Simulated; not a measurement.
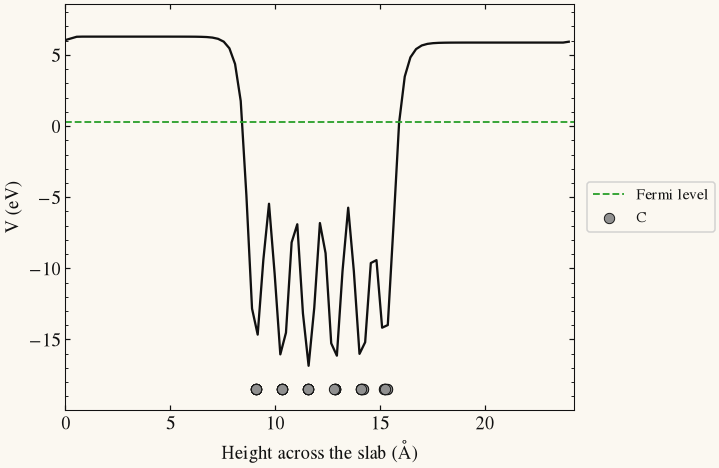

Plane-averaged electrostatic potential energy of an electron across the slab; circles at the bottom mark the heights of the atoms.

Calculation on a (110) slab cut from C (Fd-3m), 48 atoms in the cell, the slab at its places in the relaxed adsorbed structure.

DFT PBE+D3(BJ), scalar-relativistic, plane waves, PAW, no spin polarisation, 3×2×1 k mesh, Gaussian smearing of 0.05 eV.

> Read off the work function of each face.

The work function is 5.56 eV at the right face and 5.98 eV at the left.

> Do the two faces differ, and what does that say about the slab's dipole?

The vacuum level is 0.42 eV higher at the left than at the right, so the slab carries a dipole along its normal; the ramp in the vacuum, at or near the edge of the plot, is the dipole correction that keeps each side flat.

> How thick are slab and vacuum?

The outermost atoms are 6.3 Å apart, which leaves 18.0 Å of vacuum in a cell 24.3 Å high.

The atoms aren't at rest in this cell (largest force 4.7 eV/Å), so the relaxed material can differ.

The PBE+D3(BJ) single point behind this (48 atoms in its input) took 14 s of wall time on 4 threads of Intel Xeon 6975P-C (Granite Rapids), with a peak memory of 2.1 GiB. Command: `dft run input.yaml --threads 4 --pin off --max-ram 10240MiB --backend cpu --events-out ev --progress --plain --runs-dir out`. The host was shared, and the program was a development build.
